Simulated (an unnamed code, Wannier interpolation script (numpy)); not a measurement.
## NbRe: Hall response under strain

Aim: follow the Hall conductivities of NbRe as the cell is strained.

Method: LDA, plane waves, spinors with spin–orbit coupling; Wannier interpolation on the unnamed code's states.

## 1. Set-up

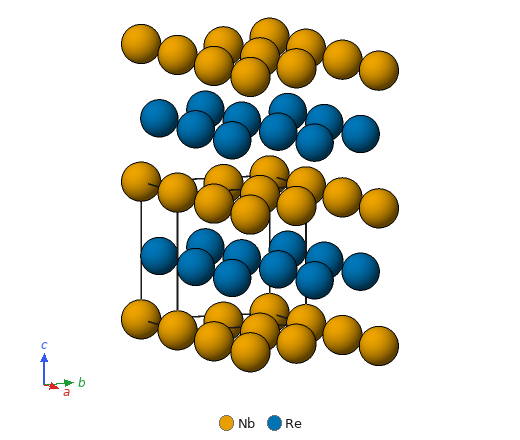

The starting structure, seen slightly off an axis (niobium orange, rhenium blue). 3×1×2 cells are drawn. This picture shows the conventional cell, with its axes. Some periodic images of atoms are drawn too.

The cell is taken from the Materials Project. The cell comes from a database of computed structures and need not be a phase that has been made.

## 2. The state with spin–orbit coupling, the unnamed code

A spin Hall current needs spin–orbit coupling here, so the states are spinors from the start. The run fixes the density and the energy scale for the windows of the Wannier step. A path through the zone is solved too, as a test for the model.

Input file input.yaml:

```yaml
crystal:
  lattice:
    - [1.59335444, -2.2616819589, 0.0]
    - [1.59335444, 2.2616819589, 0.0]
    - [0.0, 0.0, 4.5302929985]
  atoms:
    - { symbol: Nb, position: [0.0, 0.0, 0.0] }
    - { symbol: Re, position: [0.5, 0.5, 0.5] }
kpoints:
  mp_grid: { grid: [8, 8, 5] }
  band_path:
    path:
      - [0.0, 0.0, 0.0]
      - [-0.5, 0.5, 0.0]
      - [-0.3740799846, 0.6259200154, 0.0]
      - [0.3740799846, 0.3740799846, 0.0]
      - [0.0, 0.0, 0.0]
      - [0.0, 0.0, 0.5]
    npoints: 15
scf:
  occupations: { method: fermi_dirac, width: 0.05 }
  n_extra_bands: 26
  max_iter: 120
hamiltonian:
  xc: lda
magnetization:
  noncollinear: true
  spin_orbit: true
output:
  write_bands: true
  eigenvalues: true
checkpoint:
  write: ck
```

Run with:

```
dft run input.yaml --threads 2 --pin off --max-ram 5120MiB --backend cpu --events-out ev --progress --plain --runs-dir out
```

Numbers of over 12 decimals in the logs are rounded to 6 here.

The program printed:

```text
scf.n_extra_bands = 26 over 28 filled bands (N_el = 28.0): the run solves 54 bands
Engine: dft, aarch64-unknown-linux-gnu
Pseudopotentials: kind: paw_fr
Pseudopotential: Nb, paw_fr, valence charge 13, recommended cutoff 420 eV (normal), Nb.paw#standard-fr
Pseudopotential: Re, paw_fr, valence charge 15, recommended cutoff 420 eV (normal), Re.paw#standard-fr
Functional definition: SPW92
[...]
k-point 0: bands = [... 24 lower, 19.5251, 19.5251, 19.9302, 19.9302, 21.8981, 21.8981, 21.9488, 21.9488, ... 22 higher]
  k-point 1: bands = [... 24 lower, 19.6316, 19.6316, 19.9417, 19.9417, 20.7280, 20.7280, 21.7702, 21.7702, ... 22 higher]
  k-point 2: bands = [... 24 lower, 19.3164, 19.3164, 19.7268, 19.7268, 20.8630, 20.8630, 21.2584, 21.2584, ... 22 higher]
  k-point 62: bands = [... 24 lower, 18.9833, 18.9833, 20.4619, 20.4619, 21.4638, 21.4638, 22.3149, 22.3149, ... 22 higher]
[key lines of the parts left out:]
SCF converged after 8 iterations
Magnetization: |M| = 0.0000 μB,  M = (+0.0000, +0.0000, +0.0000) μB
Free energy (F): -15077.293214 eV
Fermi energy:    20.763744 eV
```

Wall time 15 s (2 threads of Arm Neoverse V2, shared host); peak memory 0.52 GiB; 30 s of CPU time.

Read from the output:

```yaml
fermi_energy: 20.76 eV
```

The run, held to time reversal, converged; its Fermi energy lies at 20.76 eV on this program's zero.

## 3. The Wannier set

The dense sums are done on a tight-binding model made from this coarse mesh. The frozen window covers the Fermi energy, where the model has to be best; the outer window reaches high to give the trial orbitals states to project on.

Trial orbitals: Nb 5s, Nb 5p, Nb 4d, Re 6s, Re 6p and Re 5d (36 spinor functions). The windows are counted from the Fermi energy of the run before: outer to 38.7 eV above it, frozen to 3.0 eV.

input.yaml, the sections that differ from step 2:

```yaml
kpoints:
  mp_grid: { grid: [8, 8, 5] }
checkpoint:
  read: ck
output:
  wannier:
    kmesh: [5, 5, 3]
    projections:
      - { species: Nb, l: s, shell: 5 }
      - { species: Nb, l: p, shell: 5 }
      - { species: Nb, l: d, shell: 4 }
      - { species: Re, l: s, shell: 6 }
      - { species: Re, l: p, shell: 6 }
      - { species: Re, l: d, shell: 5 }
    seedname: w
    disentanglement:
      window: [12.11, 59.42]
      frozen_window: [12.11, 23.76]
      conv_tol: 1.0e-07
      mix: 0.5
    minimise: true
    conv_tol: 1.0e-05
    max_iter: 1500
    write_tb: true
# crystal, scf, hamiltonian, magnetization: as in step 2
```

The program printed:

```text
Nb: the file doesn't list 5p, so it is added from the neutral free atom; the dataset's partial waves leave at most 1.7e-3 of an orbital's norm unspanned inside its sphere
Re: the file doesn't list 6p, so it is added from the neutral free atom; the dataset's partial waves leave at most 3.3e-3 of an orbital's norm unspanned inside its sphere
[...]
Crystal: 2 atoms, lattice volume = 32.651 Å³
[...]
k-point 2: bands = [... 24 lower, 19.3164, 19.3164, 19.7268, 19.7268, 20.8630, 20.8630, 21.2584, 21.2584, ... 22 higher]
  k-point 62: bands = [... 24 lower, 18.9833, 18.9833, 20.4619, 20.4619, 21.4638, 21.4638, 22.3148, 22.3148, ... 22 higher]
Wannier search: line search 1 of at most 1500: gauge-dependent spread (as the search counts it) 21.2116624 Å², largest recent change 8.6e0 Å² and fall left 1.3e-1 Å² against conv_tol 1.0e-5 Å², 0 stops escaped
[key lines of the parts left out:]
SCF converged after 2 iterations
Magnetization: |M| = 0.0000 μB,  M = (+0.0000, +0.0000, +0.0000) μB
Free energy (F): -15077.293214 eV
Fermi energy:    20.763738 eV
```

It took 53 s on 2 threads; peak memory 0.77 GiB.

Read from the output:

```yaml
gauge_invariant_spread: 33.56 Å²
total_spread: 39.92 Å²
line_searches_of_the_spread: 35
subspace_iterations: 434
mean_miss_of_frozen_states_between_mesh_points: 0.007600 eV
```

## 4. Sums over the zone

Now the model is summed over the zone. Several meshes show the convergence; the finer ones use the symmetry of the state to skip equivalent points.

A script picks the subspace from the projections, lowers the spread by a short descent, and takes spin and orbital operators from the orthonormalised projections. Pairs of states closer than 0.02 eV are damped in the spin and orbital sums (the key broadening serves the optics alone). Meshes are rounded to multiples of the Wannier mesh, and the results are averaged over the point group, which imposes its zeros and equalities. The tops of the windows are set anew from the energies on the Wannier mesh. The key l_leaves_out drops the listed p shells from the orbital operator. 

Input file berry.in:

```
seed = w
model = projections
fermi_energy = 20.76374
temperature = 300
threads = 2
electrons = 12
meshes = 15 15 9  30 30 18  50 50 30
reduce_mesh = true
outer_window = 12.11 57.43
frozen_window = 12.11 23.76
subspace_iterations = 15
spread_steps = 150
start = atomic
l_leaves_out = 2 5  # p shells of the metals
broadening = 0.05
bands_file = bands.tsv
path = 0 0 0  -0.5 0.5 0  -0.37407998 0.62592002 0  0.37407998 0.37407998 0  0 0 0  0 0 0.5
check_window = 1.5
```

Run with:

```
python berry.py berry.in
```

The program printed:

```text
Wannier interpolation of Berry-phase quantities

 bands 86, functions 36, k-points 75 (5 5 3), neighbours 8
 states in the outer window: 60 to 68; frozen: 16 to 20
 subspace: Omega_I = 34.8233 A^2 after 15 iterations; least singular value of the projections 3.62e-02; spread descent 150 steps; share on the trial orbitals 0.9883
 total spread 42.2342 A^2
   n      centre (A)                     spread (A^2)
   1   -0.0003   -0.6255    0.6158     1.3282
   2   -0.8593   -0.0007   -0.0002     1.3212
   3    0.0004   -0.6240   -0.6172     1.3276
   4   -0.0004    0.6167    0.6225     1.3318
   5   -0.8594    0.0001   -0.0004     1.3205
   6    0.8599    0.0003    0.0001     1.3190
[...]
sums are averaged over 16 operations of the point group (8 with time reversal)
 Fermi level of the model for 12 electrons at 300 K: 20.8030 eV (+39 meV from the typed one)

 bands on the path within 1.5 eV of the Fermi level: miss against the run's own, r.m.s. 31.6 meV, largest 123 meV (880 levels)
 model ready after 21 s

 anomalous Hall conductivity at the Fermi level (S/cm)
   mesh            T = 0: yz          zx          xy    |  T: yz          zx          xy       seconds   points summed
   15   15    9          0.0         0.0         0.0  |         0.0         0.0         0.0       2.8      2025
   30   30   18          0.0         0.0         0.0  |         0.0         0.0         0.0       5.0      3900
   50   50   30          0.0         0.0         0.0  |         0.0         0.0         0.0      17.7     13950
 mesh 15 15 9: spin Hall z:xy x:yz y:zx    -213.3    -393.9    -315.9; orbital    4176.0    3514.8    4954.4; Nernst   0.000   0.000   0.000
 mesh 30 30 18: spin Hall z:xy x:yz y:zx    -216.5    -375.0    -310.7; orbital    4150.2    3434.8    4995.0; Nernst   0.000   0.000   0.000
 mesh 50 50 30: spin Hall z:xy x:yz y:zx    -215.3    -381.8    -293.9; orbital    4169.6    3429.3    4995.4; Nernst   0.000   0.000   0.000
 largest part removed by the averaging on the shifted mesh 15 15 9 (noise of model and mesh): ahc 3, shc 60, ohc 137

 at the Fermi level, T = 300 K: states below 12.004, density of states 1.116 /eV a cell
[...]
plasma energies xx yy zz (eV):    6.499    6.853    7.297
[...]
spin Hall conductivity ((hbar/e) S/cm); rows current, columns field
   x         0.0        0.0        0.0
             0.0        0.0     -381.8
             0.0      352.1        0.0
   y         0.0        0.0      375.2
             0.0        0.0        0.0
          -293.9        0.0        0.0
   z         0.0     -215.3        0.0
           284.7        0.0        0.0
             0.0        0.0        0.0
 orbital (atom-centred) Hall conductivity ((hbar/e) S/cm); rows current, columns field
   x         0.0        0.0        0.0
             0.0        0.0     3429.3
             0.0    -4948.7        0.0
   y         0.0        0.0    -4643.4
             0.0        0.0        0.0
          4995.4        0.0        0.0
   z         0.0     4169.6        0.0
         -4595.6        0.0        0.0
             0.0        0.0        0.0
[...]
done after 46 s
```

It took 46 s on 2 threads; peak memory 0.43 GiB.

Counting electrons on the dense mesh moves the Fermi energy by +39 meV from the typed one; the mesh and smearing of the self-consistent run and the miss of the model all enter. All sums of the script use the moved value.

The model follows the run's bands within 1.5 eV of the Fermi energy to 32 meV r.m.s. and 123 meV at worst, inside the 50 and 400 meV that were set as limits.

On the meshes from coarse to fine the spin Hall component z:xy at 300 K reads -213, -216 and -215 (hbar/e) S/cm. The last step changes it by under 1 %, so at the Fermi energy the sum has settled for this model.

T = 300 K, mesh [50, 50, 30]. The spin Hall conductivity by shift of the Fermi energy, zero at the neutral filling; values in (hbar/e) S/cm:

| shift of the Fermi energy (eV) | z:xy | x:yz | y:zx |
| --- | --- | --- | --- |
| -1.4 | -334 | -220 | -485 |
| -1.2 | -320 | -559 | -511 |
| -1.0 | -487 | -552 | -741 |
| -0.8 | -563 | -533 | -774 |
| -0.6 | -373 | -310 | -466 |
| -0.4 | -514 | -269 | -284 |
| -0.2 | -348 | -374 | -311 |
| 0.0 | -215 | -382 | -294 |
| 0.2 | -202 | -355 | -322 |
| 0.4 | -189 | -208 | -342 |
| 0.6 | -102 | -66.7 | -189 |
| 0.8 | -23.5 | 59.5 | -64.2 |
| 1.0 | 135 | 229 | 101 |
| 1.2 | 295 | 370 | 484 |
| 1.4 | 173 | 326 | 503 |

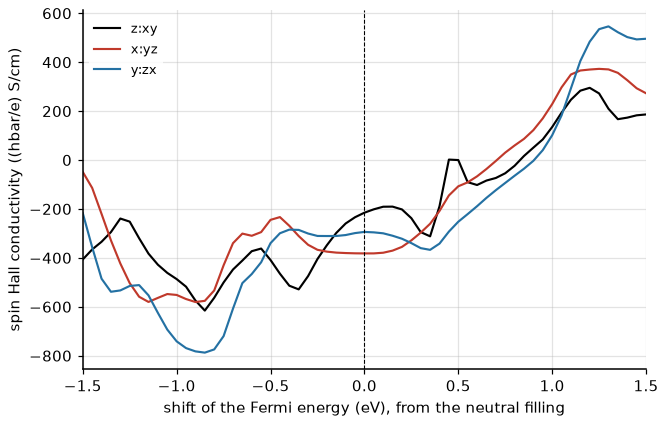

Spin Hall conductivity against shift of the Fermi energy.

## 5. The state with spin–orbit coupling, the unnamed code

The cell is changed (volume strain +0.030, counted from the unstrained cell), and the chain is run anew.

The cell differs from the one that the last finished run ended in (a 2.767 → 2.794 Å, b 2.767 → 2.794 Å, c 4.530 → 4.575 Å).

input.yaml, the sections that differ from step 3:

```yaml
crystal:
  lattice:
    - [1.60913125, -2.28407631, 0.0]
    - [1.60913125, 2.28407631, 0.0]
    - [0.0, 0.0, 4.5751503]
  atoms:
    - { symbol: Nb, position: [0.0, 0.0, 0.0] }
    - { symbol: Re, position: [0.5, 0.5, 0.5] }
kpoints:
  mp_grid: { grid: [8, 8, 5] }
  band_path:
    path:
      - [0.0, 0.0, 0.0]
      - [-0.5, 0.5, 0.0]
      - [-0.3740799838, 0.6259200162, 0.0]
      - [0.3740799838, 0.3740799838, 0.0]
      - [0.0, 0.0, 0.0]
      - [0.0, 0.0, 0.5]
    npoints: 15
output:
  write_bands: true
  eigenvalues: true
checkpoint:
  write: ck
# scf, hamiltonian, magnetization: as in step 3
```

Run with:

```
dft run input.yaml --threads 2 --pin off --max-ram 5120MiB --backend cpu --events-out ev --progress --plain --runs-dir out
```

The program printed:

```text
[...]
Crystal: 2 atoms, lattice volume = 33.631 Å³
Basis set: ecut = 420 eV, 649 PW (Γ)
Bands: 54, of which v1, the nominal top of the filled ones, is band 28 counted from 1 (27 counted from 0)
Symmetry: 8 space group operations + 8 with time reversal
[...]
k-points: 63 of 320
Projection manifold: j_resolved (fully-relativistic pseudo-atomic orbitals)
[...]
k-point 0: bands = [... 24 lower, 18.8667, 18.8667, 19.2664, 19.2664, 21.1390, 21.1390, 21.1443, 21.1443, ... 22 higher]
  k-point 1: bands = [... 24 lower, 18.9727, 18.9727, 19.2714, 19.2714, 19.9714, 19.9714, 21.0176, 21.0176, ... 22 higher]
  k-point 2: bands = [... 24 lower, 18.6799, 18.6799, 19.0605, 19.0605, 20.1423, 20.1423, 20.5308, 20.5308, ... 22 higher]
  k-point 62: bands = [... 24 lower, 18.3401, 18.3401, 19.7640, 19.7640, 20.7441, 20.7441, 21.5646, 21.5646, ... 22 higher]
[key lines of the parts left out:]
SCF converged after 8 iterations
Magnetization: |M| = 0.0000 μB,  M = (+0.0000, +0.0000, +0.0000) μB
Free energy (F): -15077.196840 eV
Fermi energy:    20.046273 eV
```

The job ended after 15 s (2 threads; peak memory 0.53 GiB; 30 s of CPU time).

This step gave:

```
Fermi energy : 20.05 eV
```

The run, held to time reversal, converged; its Fermi energy lies at 20.05 eV on this program's zero.

## 6. Overlaps and projections

The Wannier step is made anew for this run.

Trial orbitals: Nb 5s, Nb 5p, Nb 4d, Re 6s, Re 6p and Re 5d (36 spinor functions). The windows are counted from the Fermi energy of the run before: outer to 37.9 eV above it, frozen to 3.0 eV.

input.yaml, the sections that differ from step 5:

```yaml
kpoints:
  mp_grid: { grid: [8, 8, 5] }
checkpoint:
  read: ck
output:
  wannier:
    kmesh: [5, 5, 3]
    projections:
      - { species: Nb, l: s, shell: 5 }
      - { species: Nb, l: p, shell: 5 }
      - { species: Nb, l: d, shell: 4 }
      - { species: Re, l: s, shell: 6 }
      - { species: Re, l: p, shell: 6 }
      - { species: Re, l: d, shell: 5 }
    seedname: w
    disentanglement: { window: [11.56, 57.95], frozen_window: [11.56, 23.05] }
# crystal, scf, hamiltonian, magnetization: as in step 5
```

The program printed:

```text
[...]
Crystal: 2 atoms, lattice volume = 33.631 Å³
Basis set: ecut = 420 eV, 649 PW (Γ)
Bands: 54, of which v1, the nominal top of the filled ones, is band 28 counted from 1 (27 counted from 0)
Symmetry: 8 space group operations + 8 with time reversal
[...]
k-points: 63 of 320
Projection manifold: j_resolved (fully-relativistic pseudo-atomic orbitals)
[...]
k-point 0: bands = [... 24 lower, 18.8667, 18.8667, 19.2663, 19.2663, 21.1390, 21.1390, 21.1443, 21.1443, ... 22 higher]
  k-point 1: bands = [... 24 lower, 18.9727, 18.9727, 19.2714, 19.2714, 19.9714, 19.9714, 21.0177, 21.0177, ... 22 higher]
  k-point 2: bands = [... 24 lower, 18.6798, 18.6798, 19.0605, 19.0605, 20.1423, 20.1423, 20.5308, 20.5308, ... 22 higher]
  k-point 62: bands = [... 24 lower, 18.3402, 18.3402, 19.7640, 19.7640, 20.7440, 20.7440, 21.5646, 21.5646, ... 22 higher]
[key lines of the parts left out:]
SCF converged after 2 iterations
Magnetization: |M| = 0.0000 μB,  M = (+0.0000, +0.0000, +0.0000) μB
Free energy (F): -15077.196840 eV
Fermi energy:    20.046266 eV
```

Elapsed: 39 s, on 2 threads; peak memory 0.77 GiB; 74 s of CPU time.

The run wrote the overlaps, projections and energies for the next step.

## 7. Berry-phase sums

The script again builds its own model from the overlaps and sums it.

Input file berry.in:

```
seed = w
model = projections
fermi_energy = 20.04627
temperature = 300
threads = 2
electrons = 12
meshes = 15 15 9  30 30 18  45 45 27
reduce_mesh = true
outer_window = 11.56 55.99
frozen_window = 11.56 23.05
subspace_iterations = 15
spread_steps = 150
start = atomic
l_leaves_out = 2 5  # p shells of the metals
broadening = 0.05
bands_file = bands.tsv
path = 0 0 0  -0.5 0.5 0  -0.37407998 0.62592002 0  0.37407998 0.37407998 0  0 0 0  0 0 0.5
check_window = 1.5
```

Run with:

```
python berry.py berry.in
```

The program printed:

```text
Wannier interpolation of Berry-phase quantities

 bands 86, functions 36, k-points 75 (5 5 3), neighbours 8
 states in the outer window: 60 to 68; frozen: 16 to 22
 subspace: Omega_I = 35.0753 A^2 after 15 iterations; least singular value of the projections 3.83e-02; spread descent 150 steps; share on the trial orbitals 0.9885
 total spread 42.5640 A^2
   n      centre (A)                     spread (A^2)
   1   -0.8638    0.0003   -0.0001     1.3313
   2   -0.8636    0.0003   -0.0002     1.3317
   3    0.0003    0.6269    0.6186     1.3395
   4    0.0000    0.6260    0.6206     1.3399
   5    0.8631    0.0002   -0.0002     1.3314
   6    0.8631    0.0000    0.0002     1.3307
[...]
sums are averaged over 16 operations of the point group (8 with time reversal)
 Fermi level of the model for 12 electrons at 300 K: 20.0897 eV (+43 meV from the typed one)

 bands on the path within 1.5 eV of the Fermi level: miss against the run's own, r.m.s. 30.3 meV, largest 120 meV (910 levels)
 model ready after 21 s

 anomalous Hall conductivity at the Fermi level (S/cm)
   mesh            T = 0: yz          zx          xy    |  T: yz          zx          xy       seconds   points summed
   15   15    9          0.0         0.0         0.0  |         0.0         0.0         0.0       3.6      2025
   30   30   18          0.0         0.0         0.0  |         0.0         0.0         0.0       5.2      3900
   45   45   27          0.0         0.0         0.0  |         0.0         0.0         0.0      12.0      9375
 mesh 15 15 9: spin Hall z:xy x:yz y:zx    -231.9    -392.2    -301.9; orbital    4086.8    3449.3    4873.0; Nernst   0.000   0.000   0.000
 mesh 30 30 18: spin Hall z:xy x:yz y:zx    -228.8    -392.1    -313.7; orbital    4078.1    3383.9    4921.8; Nernst   0.000   0.000   0.000
 mesh 45 45 27: spin Hall z:xy x:yz y:zx    -224.1    -394.8    -305.0; orbital    4092.4    3373.4    4915.1; Nernst   0.000   0.000   0.000
 largest part removed by the averaging on the shifted mesh 15 15 9 (noise of model and mesh): ahc 2, shc 65, ohc 133

 at the Fermi level, T = 300 K: states below 12.003, density of states 1.171 /eV a cell
[...]
plasma energies xx yy zz (eV):    6.612    7.242    6.774
[...]
spin Hall conductivity ((hbar/e) S/cm); rows current, columns field
   x         0.0        0.0        0.0
             0.0        0.0     -394.8
             0.0      362.4        0.0
   y         0.0        0.0      376.8
             0.0        0.0        0.0
          -305.0        0.0        0.0
   z         0.0     -224.1        0.0
           293.6        0.0        0.0
             0.0        0.0        0.0
 orbital (atom-centred) Hall conductivity ((hbar/e) S/cm); rows current, columns field
   x         0.0        0.0        0.0
             0.0        0.0     3373.4
             0.0    -4859.1        0.0
   y         0.0        0.0    -4543.7
             0.0        0.0        0.0
          4915.1        0.0        0.0
   z         0.0     4092.4        0.0
         -4509.3        0.0        0.0
             0.0        0.0        0.0
[...]
done after 41 s
```

It took 42 s on 2 threads; peak memory 0.41 GiB.

Counting electrons on the dense mesh moves the Fermi energy by +43 meV from the typed one; the mesh and smearing of the self-consistent run and the miss of the model all enter. All sums of the script use the moved value.

The model follows the run's bands within 1.5 eV of the Fermi energy to 30 meV r.m.s. and 120 meV at worst, inside the 50 and 400 meV that were set as limits.

On the meshes from coarse to fine the spin Hall component z:xy at 300 K reads -232, -229 and -224 (hbar/e) S/cm. The last step changes it by about 2 %, in the same direction as the step before and not much less, so it is still drifting.

[end of part 1 of 2]

[Logs and program files are shortened in this print: banners, set-up blocks, solver, clock and traceback lines can be left out without a mark of their own.]

[Logs are printed without paths, hosts, clocks, repeated set-up lines and the standing remarks that a program may print on its own settings, such as how far it seeks lower states.]

[Hosts, paths, dates, database ids (printed as entryN), source tags and the programs' standing remarks are cut or masked in the printed files.]

[Where a cell is said to come from a database of computed structures, the database is the Materials Project.]

[Lattice constants of own cells that a recipe calls measured were typed without a cited source.]
